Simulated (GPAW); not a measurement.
**Cost against accuracy in the optics of Ga3Sb**

Aim: to see which settings the spectrum of Ga3Sb depends on, and what each costs.

Program: GPAW 26.7.0. Level of theory: DFT, RPBE, plane-wave PAW (GPAW data sets), scalar-relativistic, RPA, optical limit. Results are calculated unless marked as measured.

## 1. The starting structure

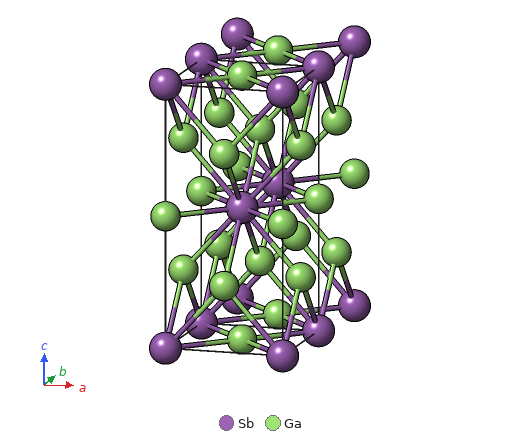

Start, viewed slightly off an axis; antimony purple, gallium green. 1×2×1 cells are drawn. This picture shows the conventional cell, with its axes. Some periodic images of atoms are drawn too.

## 2. Ground state

The self-consistent density comes first; it also tells whether there is a gap, which decides the occupations and the need for a Drude term.

This step: DFT, RPBE, plane-wave PAW (GPAW data sets), scalar-relativistic, ground state (GPAW 26.7.0).

File gs.py:

```python
from ase import Atoms
from ase.dft.bandgap import bandgap
from gpaw import GPAW, PW, FermiDirac

atoms = Atoms(['Sb', 'Ga', 'Ga', 'Ga'],
              cell=[[-2.158799000000, 2.158799000000, 4.760484000000],
                    [2.158799000000, -2.158799000000, 4.760484000000],
                    [2.158799000000, 2.158799000000, -4.760484000000]],
              scaled_positions=[[0.000000000000, 0.000000000000, 0.000000000000],
                                [0.500000000000, 0.500000000000, 0.000000000000],
                                [0.250000000000, 0.750000000000, 0.500000000000],
                                [0.750000000000, 0.250000000000, 0.500000000000]],
              pbc=[True, True, True])
atoms.calc = GPAW(mode=PW(500), xc='RPBE', kpts={'size': (7, 7, 7), 'gamma': True},
                  occupations=FermiDirac(0.05), maxiter=150, txt='gs.txt')
print('energy (eV)', atoms.get_potential_energy())
print('Fermi level (eV)', atoms.calc.get_fermi_level())
print('valence electrons', atoms.calc.get_number_of_electrons())
print('gap (eV)', bandgap(atoms.calc, output=None)[0])
print('direct gap (eV)', bandgap(atoms.calc, direct=True, output=None)[0])
atoms.calc.write('gs.gpw')
```

Run with:

```bash
$ OMP_NUM_THREADS=1 python gs.py
```

Numbers of over 12 decimals in the logs are rounded to 6 here.

What it wrote:

```text
__  _  _
 | _ |_)|_||  |
 |__||  | ||/\| - 26.7.0

Versions:
  Python: 3.12.14
  ASE:    3.29.0
  Numpy:  2.5.5
  Scipy:  1.18.1
  Libxc:  7.0.0

Input parameters:
  mode=PW(ecut=500.0),
  kpts=MonkhorstPack(size=(7, 7, 7), gamma=True),
  maxiter=150,
  occupations=Occupations(name='fermi-dirac', width=0.05, fixmagmom=False),
  xc=XC(name='RPBE')

Diagonalizing LCAO Hamiltonian
Converting LCAO to pw mode

       Ga

[...]
| band index |      eig [eV] | occ [0-2] |
|          0 |       -22.818 |     2.000 |
|        ... |               |           |
|          6 |         0.968 |     2.000 |
|          7 |         2.500 |     2.000 |
[...]
|         17 |        10.841 |     0.000 |
|         18 |        14.286 |     0.000 |

No gap
No difference between direct/indirect transitions

--- standard output ---
energy (eV) -11.483039
Fermi level (eV) 6.264674
valence electrons 24.0
gap (eV) 0.0
direct gap (eV) 0.0
[key lines of the parts left out:]
Converged in 9 steps
Free energy:     -11.489732
dipole moment: (-13.340640, -13.340640, -4.910237)  # |e|*Ang
```

It took 30 s on 1 thread of Intel Xeon Platinum 8488C (Sapphire Rapids), shared host; peak memory 0.21 GiB.

This step gave:

```
energy       : -11.48 eV
Fermi energy : 6.265 eV
electrons    : 24
```

There are states at the Fermi level within the smearing, so the occupations stay smeared and the carriers get a Drude term.

## 3. Bands for the response

At the fixed density, many empty bands are solved on the mesh of the response, since the spectrum sums over them.

This step: DFT, RPBE, plane-wave PAW (GPAW data sets), scalar-relativistic, bands at fixed density (GPAW 26.7.0).

File nscf.py:

```python
from ase.dft.bandgap import bandgap
from gpaw import GPAW, FermiDirac

calc = GPAW('gs.gpw').fixed_density(kpts={'size': (10, 10, 10), 'gamma': True}, nbands=61, convergence={'bands': 55},
                                    occupations=FermiDirac(0.05), txt='nscf.txt')
print('gap (eV)', bandgap(calc, output=None)[0])
print('direct gap (eV)', bandgap(calc, direct=True, output=None)[0])
print('top band over the Fermi level (eV)', min(calc.get_eigenvalues(kpt=k)[54] for k in range(len(calc.get_ibz_k_points()))) - calc.get_fermi_level())
calc.write('full.gpw', mode='all')
```

Run with:

```bash
$ OMP_NUM_THREADS=1 python nscf.py
```

What it wrote:

```text
Diagonalizing LCAO Hamiltonian
Converting LCAO to pw mode
convergence criteria:
- Maximum integral of absolute [eigenst]ate change: 4e-08 eV^2 / valence electron
maximum number of iterations: 150

SCF iterations
|iter     |      energy | eigst |  dens |
|iter:   1||             | +3.70 |       |
|iter:   2||             | +2.35 |       |
|iter:   3||             | +1.38 |       |
[...]
|iter:  11||             | -6.22 |       |
|iter:  12||             | -7.01 |       |
|iter:  13||             | -7.52c|       |
SCF steps: 13
  __  _  _
 | _ |_)|_||  |
 |__||  | ||/\| - 26.7.0

Versions:
  Python: 3.12.14
  ASE:    3.29.0
  Numpy:  2.5.5
  Scipy:  1.18.1
  Libxc:  7.0.0

Input parameters:
  mode=PW(ecut=500.0),
  convergence={'bands': 55},
  gpts=array([30, 30, 30]),
  kpts=MonkhorstPack(size=(10, 10, 10), gamma=True),
  maxiter=150,
  nbands=61,
  occupations=Occupations(name='fermi-dirac', width=0.05, fixmagmom=False),
  parallel={},
  xc=XC(name='RPBE')

--- standard output ---
gap (eV) 0.0
direct gap (eV) 0.0
top band over the Fermi level (eV) 25.995891
```

Wall time 4.9 min (1 thread); peak memory 0.46 GiB.

## 4. Dielectric function, RPA

Local fields let the induced charge screen the field inside the cell, which as a rule lowers ε, most along directions where the density is uneven.

This step: DFT, RPBE, plane-wave PAW (GPAW data sets), scalar-relativistic, RPA, optical limit (GPAW 26.7.0).

File df.py:

```python
from gpaw.response.df import DielectricFunction

df = DielectricFunction('full.gpw', frequencies={'type': 'nonlinear', 'domega0': 0.03, 'omega2': 8},
                        ecut=30,
                        eta=0.2,
                        nbands=55,
                        rate=0.1,
                        txt='df.txt')
for direction in ['x', 'z']:
    df.get_dielectric_function(xc='RPA', direction=direction, filename=f'df_{direction}.csv')
```

Run with:

```bash
$ OMP_NUM_THREADS=1 python df.py
```

What it wrote:

```text
Using integrator: PointIntegrator
NonLinearFrequencyDescriptor(from 0.000 to 57.539 eV, 483 points)
Nonperiodic BCs:  [False False False]
Using integrator: PointIntegrator
NonLinearFrequencyDescriptor(from 0.000 to 57.539 eV, 483 points)
Nonperiodic BCs:  [False False False]
Using integrator: PointIntegrator

Calculating chi0 body with:
    Ground state adapter containing:
    Number of spins: 1
    Number of kpoints: 1000
    Number of irreducible kpoints: 102
    Number of completely occupied states: 9
    Number of partially occupied states: 14

[...]
Integral kind: spectral function wings

Calculating drude chi0 with:
    Number of frequency points:483
    Plasma frequency decay rate: 0.1 eV

    Ground state adapter containing:
    Number of spins: 1
    Number of kpoints: 1000
    Number of irreducible kpoints: 102
    Number of completely occupied states: 9
    Number of partially occupied states: 14

Symmetries of q_c:
    Direct symmetries (Uq -> q): 16
    Indirect symmetries (TUq -> q): 0
In total 16 allowed symmetries.

102 groups of equivalent kpoints. 89.8% reduction.

Integral kind: intraband
Plasma frequency:
[[8.98-0.j 0.  +0.j 0.  +0.j]
 [0.  +0.j 8.98-0.j 0.  +0.j]
 [0.  +0.j 0.  +0.j 8.63-0.j]]
```

It took 71 s on 1 thread; peak memory 0.3 GiB.

Sum at mesh points, not converged in k. Table of Im ε by photon energy; read off at these points:

```csv
photon energy (eV),E ∥ x,E ∥ z
1,84.0,57.9
2,26.5,24.7
3,10.9,9.58
4,4.31,4.48
5,2.24,2.33
6,1.26,1.26
7,0.765,0.742
8,0.513,0.554
9,0.347,0.337
10,0.288,0.293
11,0.258,0.239
12,0.209,0.212
13,0.171,0.164
14,0.137,0.144
```

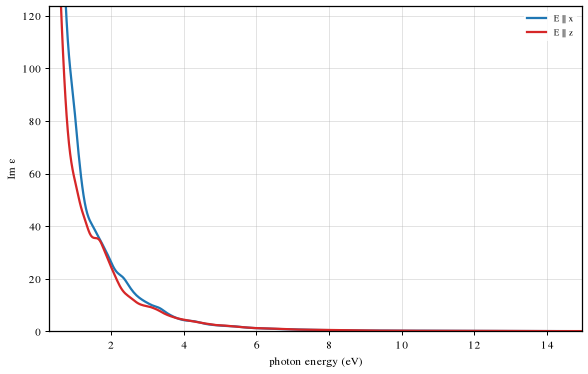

Im ε against photon energy.

## 5. Local-field cutoff, 15 eV

Local fields come from the short-wavelength part of the response; the cutoff sets how many plane waves describe it.

File df.py:

```python
from gpaw.response.df import DielectricFunction

df = DielectricFunction('full.gpw', frequencies={'type': 'nonlinear', 'domega0': 0.03, 'omega2': 8},
                        ecut=15,
                        eta=0.2,
                        nbands=55,
                        rate=0.1,
                        txt='df.txt')
for direction in ['z']:
    df.get_dielectric_function(xc='RPA', direction=direction, filename=f'df_{direction}.csv')
```

Run with:

```bash
$ OMP_NUM_THREADS=1 python df.py
```

What it wrote:

```text
Using integrator: PointIntegrator
NonLinearFrequencyDescriptor(from 0.000 to 57.539 eV, 483 points)
Nonperiodic BCs:  [False False False]
Using integrator: PointIntegrator
NonLinearFrequencyDescriptor(from 0.000 to 57.539 eV, 483 points)
Nonperiodic BCs:  [False False False]
Using integrator: PointIntegrator

Calculating chi0 body with:
    Ground state adapter containing:
    Number of spins: 1
    Number of kpoints: 1000
    Number of irreducible kpoints: 102
    Number of completely occupied states: 9
    Number of partially occupied states: 14

[...]
Integral kind: spectral function wings

Calculating drude chi0 with:
    Number of frequency points:483
    Plasma frequency decay rate: 0.1 eV

    Ground state adapter containing:
    Number of spins: 1
    Number of kpoints: 1000
    Number of irreducible kpoints: 102
    Number of completely occupied states: 9
    Number of partially occupied states: 14

Symmetries of q_c:
    Direct symmetries (Uq -> q): 16
    Indirect symmetries (TUq -> q): 0
In total 16 allowed symmetries.

102 groups of equivalent kpoints. 89.8% reduction.

Integral kind: intraband
Plasma frequency:
[[8.98-0.j 0.  +0.j 0.  +0.j]
 [0.  +0.j 8.98-0.j 0.  +0.j]
 [0.  +0.j 0.  +0.j 8.63-0.j]]
```

It took 69 s on 1 thread; peak memory 0.29 GiB.

The local-field cutoff is low, so local fields may not be converged.

The runs together. The Im ε by photon energy; read off at these points:

```csv
photon energy (eV),base run,"local-field cutoff, 15 eV"
2,24.7,25.5
4,4.48,4.74
6,1.26,1.25
8,0.554,0.515
10,0.293,0.276
12,0.212,0.197
14,0.144,0.129
```

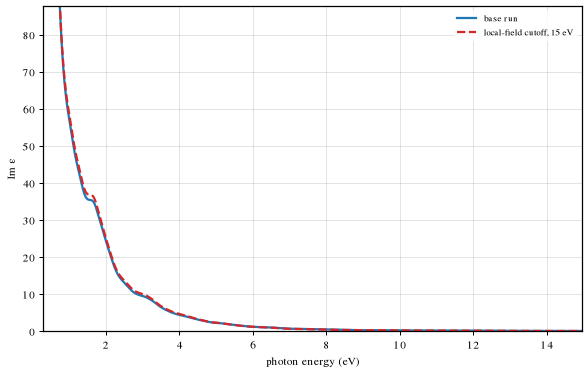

Im ε against photon energy.

## 6. Broadening, 0.5 eV

Only the lines' width or shape changes, not the transitions.

File df.py:

```python
from gpaw.response.df import DielectricFunction

df = DielectricFunction('full.gpw', frequencies={'type': 'nonlinear', 'domega0': 0.03, 'omega2': 8},
                        ecut=30,
                        eta=0.5,
                        nbands=55,
                        rate=0.1,
                        txt='df.txt')
for direction in ['x']:
    df.get_dielectric_function(xc='RPA', direction=direction, filename=f'df_{direction}.csv')
```

Run with:

```bash
$ OMP_NUM_THREADS=1 python df.py
```

What it wrote:

```text
Using integrator: PointIntegrator
NonLinearFrequencyDescriptor(from 0.000 to 57.539 eV, 483 points)
Nonperiodic BCs:  [False False False]
Using integrator: PointIntegrator
NonLinearFrequencyDescriptor(from 0.000 to 57.539 eV, 483 points)
Nonperiodic BCs:  [False False False]
Using integrator: PointIntegrator

Calculating chi0 body with:
    Ground state adapter containing:
    Number of spins: 1
    Number of kpoints: 1000
    Number of irreducible kpoints: 102
    Number of completely occupied states: 9
    Number of partially occupied states: 14

[...]
Integral kind: spectral function wings

Calculating drude chi0 with:
    Number of frequency points:483
    Plasma frequency decay rate: 0.1 eV

    Ground state adapter containing:
    Number of spins: 1
    Number of kpoints: 1000
    Number of irreducible kpoints: 102
    Number of completely occupied states: 9
    Number of partially occupied states: 14

Symmetries of q_c:
    Direct symmetries (Uq -> q): 16
    Indirect symmetries (TUq -> q): 0
In total 16 allowed symmetries.

102 groups of equivalent kpoints. 89.8% reduction.

Integral kind: intraband
Plasma frequency:
[[8.98-0.j 0.  +0.j 0.  +0.j]
 [0.  +0.j 8.98-0.j 0.  +0.j]
 [0.  +0.j 0.  +0.j 8.63-0.j]]
```

Wall time 78 s (1 thread); peak memory 0.3 GiB.

The runs together. Table of Im ε by photon energy; read off at these points:

```
photon energy (eV)  base run  broadening, 0.5 eV
                 2      26.5                25.9
                 4      4.31                5.47
                 6      1.26                1.65
                 8     0.513               0.680
                10     0.288               0.375
                12     0.209               0.252
                14     0.137               0.168
```

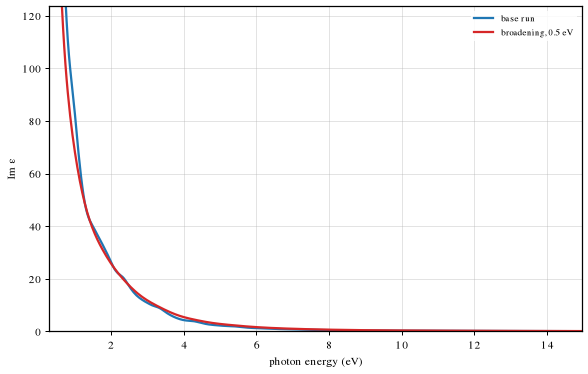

Im ε against photon energy.

## 7. A changed input

In this try the input is made faulty on purpose, to show what that does.

Changes to df.py since step 6:

```diff
@@ -4,5 +4,6 @@
                         ecut=30,
-                        eta=0.5,
+                        eta=0.2,
                         nbands=55,
                         rate=0.1,
+                        intraband=False,
                         txt='df.txt')
```

Run with:

```bash
$ OMP_NUM_THREADS=1 python df.py
```

What it wrote:

```text
Using integrator: PointIntegrator
NonLinearFrequencyDescriptor(from 0.000 to 57.539 eV, 483 points)
Nonperiodic BCs:  [False False False]
Using integrator: PointIntegrator
NonLinearFrequencyDescriptor(from 0.000 to 57.539 eV, 483 points)
Nonperiodic BCs:  [False False False]

Calculating chi0 body with:
    Ground state adapter containing:
    Number of spins: 1
    Number of kpoints: 1000
    Number of irreducible kpoints: 102
    Number of completely occupied states: 9
    Number of partially occupied states: 14

    Linear response parametrization:
    q_c: [0.0, 0.0, 0.0]
    Number of frequency points: 483
    Planewave cutoff: 30.0
    Number of bands: 55
    Number of planewaves: 33
    Broadening (eta): 0.2

Integrating chi0 body.

Symmetries of q_c:
    Direct symmetries (Uq -> q): 16
    Indirect symmetries (TUq -> q): 0
In total 16 allowed symmetries.

102 groups of equivalent kpoints. 89.8% reduction.

Integral kind: spectral function

Calculating chi0 optical extensions with:
    Ground state adapter containing:
    Number of spins: 1
    Number of kpoints: 1000
    Number of irreducible kpoints: 102
    Number of completely occupied states: 9
    Number of partially occupied states: 14

    Linear response parametrization:
    Number of frequency points: 483
    Planewave cutoff: 30.0
    Number of bands: 55
    Number of planewaves: 33
    Broadening (eta): 0.2
Integrating chi0 head and wings.

Symmetries of q_c:
    Direct symmetries (Uq -> q): 16
    Indirect symmetries (TUq -> q): 0
In total 16 allowed symmetries.

102 groups of equivalent kpoints. 89.8% reduction.

Integral kind: spectral function wings
```

Wall time 62 s (1 thread); peak memory 0.3 GiB.

The run finished. A setting was moved off its sound value on purpose, so it serves as a test and not as the result.

The fault put into the input: the carriers' term left out of a metal.

The base run's input doesn't have this fault.

The runs together. Im ε against photon energy; read off at these points:

```csv
photon energy (eV),sound run,this run
1,84.0,68.1
2,26.5,24.5
3,10.9,10.3
4,4.31,4.06
5,2.24,2.11
6,1.26,1.19
7,0.765,0.718
8,0.513,0.481
9,0.347,0.325
10,0.288,0.272
11,0.258,0.246
12,0.209,0.200
13,0.171,0.164
14,0.137,0.131
```

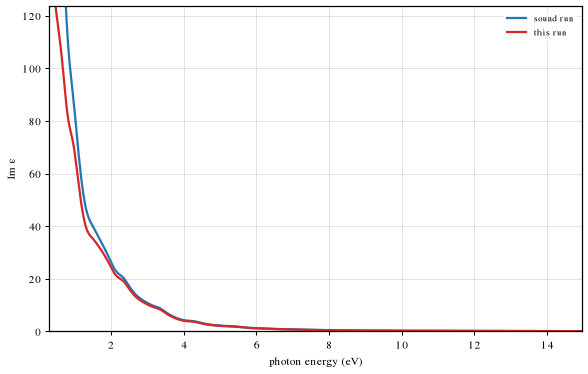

Im ε, plotted against photon energy.

## 8. Fewer bands

Against step 4, at the same geometry, the band count changes.

How many empty bands does the window need?

Changes to df.py since step 7:

```diff
@@ -5,5 +5,4 @@
                         eta=0.2,
-                        nbands=55,
+                        nbands=26,
                         rate=0.1,
-                        intraband=False,
                         txt='df.txt')
```

Run with:

```bash
$ OMP_NUM_THREADS=1 python df.py
```

What it wrote:

```text
Using integrator: PointIntegrator
NonLinearFrequencyDescriptor(from 0.000 to 42.921 eV, 445 points)
Nonperiodic BCs:  [False False False]
Using integrator: PointIntegrator
NonLinearFrequencyDescriptor(from 0.000 to 42.921 eV, 445 points)
Nonperiodic BCs:  [False False False]
Using integrator: PointIntegrator

Calculating chi0 body with:
    Ground state adapter containing:
    Number of spins: 1
    Number of kpoints: 1000
    Number of irreducible kpoints: 102
    Number of completely occupied states: 9
    Number of partially occupied states: 14

[...]
Integral kind: spectral function wings

Calculating drude chi0 with:
    Number of frequency points:445
    Plasma frequency decay rate: 0.1 eV

    Ground state adapter containing:
    Number of spins: 1
    Number of kpoints: 1000
    Number of irreducible kpoints: 102
    Number of completely occupied states: 9
    Number of partially occupied states: 14

Symmetries of q_c:
    Direct symmetries (Uq -> q): 16
    Indirect symmetries (TUq -> q): 0
In total 16 allowed symmetries.

102 groups of equivalent kpoints. 89.8% reduction.

Integral kind: intraband
Plasma frequency:
[[8.98-0.j 0.  +0.j 0.  +0.j]
 [0.  +0.j 8.98-0.j 0.  +0.j]
 [0.  +0.j 0.  +0.j 8.63-0.j]]
```

The job ended after 31 s (1 thread; peak memory 0.29 GiB).

The runs together. Table of Im ε by photon energy; read off at these points:

```csv
photon energy (eV),base run,fewer bands
2,26.5,26.4
4,4.31,4.34
6,1.26,1.29
8,0.513,0.532
10,0.288,0.304
12,0.209,-
14,0.137,-
```

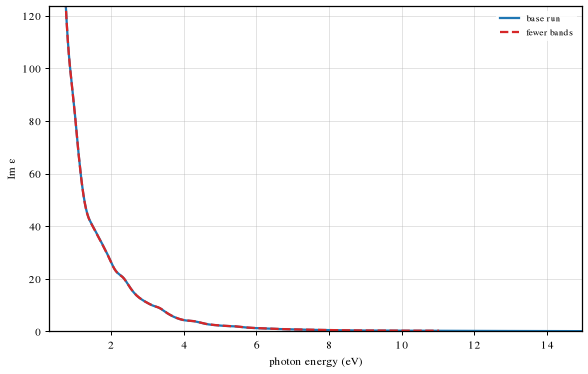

Im ε, plotted against photon energy.

## 9. Outcome

In words: The carriers' damping of 0.1 eV is typed, not computed; it shapes the response at the lowest energies. Spin-orbit coupling is left out although heavy atoms are present. GPAW's carrier term has the form −ωp²/(ω + i·rate)², which damps like twice the rate and fails at low energy, so the curves leave the lowest energies out. In the base run the sum runs over mesh points 0.21 Å⁻¹ apart with no interpolation, so peaks are partly noise of the mesh, and the Drude plasma energy, a sum over the Fermi surface, isn't converged.

[Machine, clock and banner lines and Python warnings are left out of the logs.]

[Logs are printed without paths, hosts, clocks, repeated set-up lines and the standing remarks that a program may print on its own settings, such as how far it seeks lower states.]

[Hosts, paths, dates, database ids (printed as entryN), source tags and the programs' standing remarks are cut or masked in the printed files.]
